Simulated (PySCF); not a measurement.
# USVWN5/STO-3G run of C2H (SMILES [C]#C)

Aim: the vertical doublet–quartet gap of C2H at USVWN5/STO-3G, from 2 runs. The job is set up through a Python script.

The results are computed with PySCF 2.14.0.

20 further runs of the same task are left out: 6 that didn't finish, 14 set aside as unsound or not needed.

## 1. The system as given

C2H: 3 atoms, total charge 0, spin state doublet. SMILES: `[C]#C`. Geometry: relaxed at PBE0-D4/def2-TZVP.

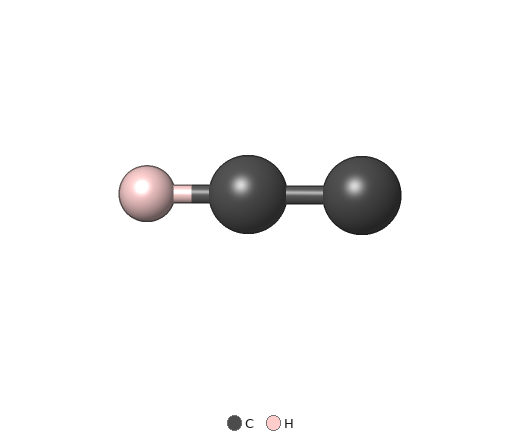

Viewed from a chosen angle; carbon dark grey, hydrogen pink.

## 2. A single-point energy at USVWN5/STO-3G

input.py reads:

```python
# [C]#C
from pyscf import gto, dft

mol = gto.M(
    atom='''
C    0.615300   0.875800   0.435300
C   -0.023900  -0.034000  -0.016400
H   -0.591400  -0.841800  -0.418800
''',
    max_memory=1860,
    verbose=4,
    basis='sto-3g',
    spin=1,
)

mf = dft.UKS(mol)
mf.xc = 'svwn'
mf.conv_tol = 1e-10
mf.grids.level = 5
mf.kernel()
if not mf.converged:
    mf = mf.newton().run(mf.mo_coeff, mf.mo_occ)

etot = mf.e_tot
print('Final energy', etot)
```

The run is started by

```console
$ OMP_NUM_THREADS=1 python input.py
```

The log of the run:

```text
PySCF version 2.14.0

[INPUT] num. atoms = 3
[INPUT] num. electrons = 13
[INPUT] charge = 0
[INPUT] spin (= nelec alpha-beta = 2S) = 1
[INPUT] symmetry False subgroup None
[INPUT] Mole.unit = angstrom
[INPUT] Symbol           X                Y                Z      unit          X                Y                Z       unit  Magmom
[INPUT]  1 C      0.615300000000   0.875800000000   0.435300000000 AA    1.162748484445   1.655022139894   0.822597782023 Bohr   0.0
[INPUT]  2 C     -0.023900000000  -0.034000000000  -0.016400000000 AA   -0.045164454377  -0.064250688235  -0.030991508443 Bohr   0.0
[INPUT]  3 H     -0.591400000000  -0.841800000000  -0.418800000000 AA   -1.117584030068  -1.590771451659  -0.791417300968 Bohr   0.0

nuclear repulsion = 20.2527146721857
number of shells = 7
number of NR pGTOs = 33
number of NR cGTOs = 11
basis = sto-3g
ecp = {}

******** <class 'pyscf.dft.uks.UKS'> ********
method = UKS
initial guess = minao
damping factor = 0
level_shift factor = 0
DIIS = <class 'pyscf.scf.diis.CDIIS'>
diis_start_cycle = 1
diis_space = 8
diis_damp = 0
SCF conv_tol = 1e-10
SCF conv_tol_grad = None
SCF max_cycles = 50
direct_scf = True
direct_scf_tol = 1e-13
number electrons alpha = 7  beta = 6
XC library pyscf.dft.libxc version 7.0.0
    S. Lehtola, C. Steigemann, M. J.T. Oliveira, and M. A.L. Marques.,  SoftwareX 7, 1–5 (2018)
XC functionals = svwn
    P. A. M. Dirac.,  Math. Proc. Cambridge Philos. Soc. 26, 376 (1930)
    F. Bloch.,  Z. Phys. 57, 545 (1929)
    S. H. Vosko, L. Wilk, and M. Nusair.,  Can. J. Phys. 58, 1200 (1980)
radial grids:
    Treutler-Ahlrichs [JCP 102, 346 (1995); DOI:10.1063/1.469408] (M4) radial grids

becke partition: Becke, JCP 88, 2547 (1988); DOI:10.1063/1.454033
pruning grids: <function nwchem_prune>
grids dens level: 5
symmetrized grids: False
atomic radii adjust function: <function treutler_atomic_radii_adjust>
small_rho_cutoff = 0
Set gradient conv threshold to 1e-05
tot grids = 109496
init E= -75.1086831514602
[... the frontier-level lines of each cycle are left out ...]

cycle= 1 E= -74.8910915472686  delta_E= 0.218  |g|= 0.131  |ddm|= 1.95
cycle= 2 E= -74.8337041916827  delta_E= 0.0574  |g|= 0.349  |ddm|= 0.475
cycle= 3 E= -74.9008629498898  delta_E= -0.0672  |g|= 0.0523  |ddm|= 0.37
cycle= 4 E= -74.9027354243635  delta_E= -0.00187  |g|= 0.00501  |ddm|= 0.0663
cycle= 5 E= -74.9028159199475  delta_E= -8.05e-05  |g|= 0.0017  |ddm|= 0.021
cycle= 6 E= -74.9028281674244  delta_E= -1.22e-05  |g|= 0.000214  |ddm|= 0.012
cycle= 7 E= -74.9028281982785  delta_E= -3.09e-08  |g|= 1.32e-05  |ddm|= 0.000316
cycle= 8 E= -74.9028281984776  delta_E= -1.99e-10  |g|= 6.13e-06  |ddm|= 7.87e-05
cycle= 9 E= -74.9028281985351  delta_E= -5.75e-11  |g|= 3.26e-07  |ddm|= 2.98e-05
Extra cycle  E= -74.902828198535  delta_E= 5.68e-14  |g|= 6.5e-07  |ddm|= 1.67e-06
converged SCF energy = -74.902828198535  <S^2> = 0.76854223  2S+1 = 2.0184571
Final energy -74.902828198535
```

Run time: 1.6 s. Hardware: 1 thread of Arm Neoverse V1, shared host; peak memory 0.13 GiB.

## 3. The quartet

calc.py reads:

```python
from pyscf import gto, dft

system = gto.M(
    atom='C 0.615300 0.875800 0.435300; C -0.023900 -0.034000 -0.016400; H -0.591400 -0.841800 -0.418800',
    max_memory=1860,
    spin=3,
    basis='sto-3g',
    verbose=3,
)

ks = dft.UKS(system, xc='svwn')
ks.conv_tol = 1e-10
ks.grids.level = 5
ks.kernel()
if not ks.converged:
    ks = ks.newton().run(ks.mo_coeff, ks.mo_occ)

energy = ks.e_tot
print(f'total energy: {energy:.8f} hartree')
```

The run is started by

```console
$ OMP_NUM_THREADS=1 python calc.py
```

The log of the run:

```text
WARN: HOMO 0.074609666157622 >= LUMO -0.264645711966637

WARN: HOMO 0.0900968407660935 >= LUMO -0.118233242921655

WARN: HOMO 0.0965892215382381 >= LUMO -0.1443843072625

WARN: HOMO 0.0836784562890173 >= LUMO -0.136786110011787

WARN: HOMO 0.0826932757587867 >= LUMO -0.134994477162691

WARN: HOMO 0.0801113250266889 >= LUMO -0.13024989009503

WARN: HOMO 0.0788542715850138 >= LUMO -0.128231207311766

WARN: HOMO 0.0791845543382962 >= LUMO -0.128718338260843

WARN: HOMO 0.0791554000130793 >= LUMO -0.128667640134059

WARN: HOMO 0.0791485781811525 >= LUMO -0.128659161183022

WARN: HOMO 0.079149316228065 >= LUMO -0.128660236973252

WARN: HOMO 0.0791494429055825 >= LUMO -0.128660358355956

converged SCF energy = -74.645407843145  <S^2> = 3.7576681  2S+1 = 4.0038322
total energy: -74.64540784 hartree
```

It took 1.6 s on 1 thread of Arm Neoverse V1, shared host; peak memory 0.13 GiB.

## 4. Summary of results

Level: USVWN5/STO-3G.

| quantity | value |
| --- | --- |
| doublet: total energy | -74.90283 Eh |
| doublet: dipole moment | 0.36 D |
| doublet: HOMO energy (highest over α and β) | -5.14 eV |
| doublet: LUMO energy (lowest over α and β) | -3.97 eV |
| doublet: ⟨S²⟩ | 0.769 |
| quartet: total energy | -74.64541 Eh |
| quartet: dipole moment | 0.30 D |
| quartet: ⟨S²⟩ | 3.758 |
| vertical energy of the quartet above the doublet | 7.005 eV |

At this shape the quartet lies 7.00 eV (676 kJ/mol) above the doublet. In a minimal basis such a difference can be off by several eV, whatever the method. Mulliken charges (quartet) run from -0.15 on C2 to +0.13 on H3; they depend strongly on the basis.
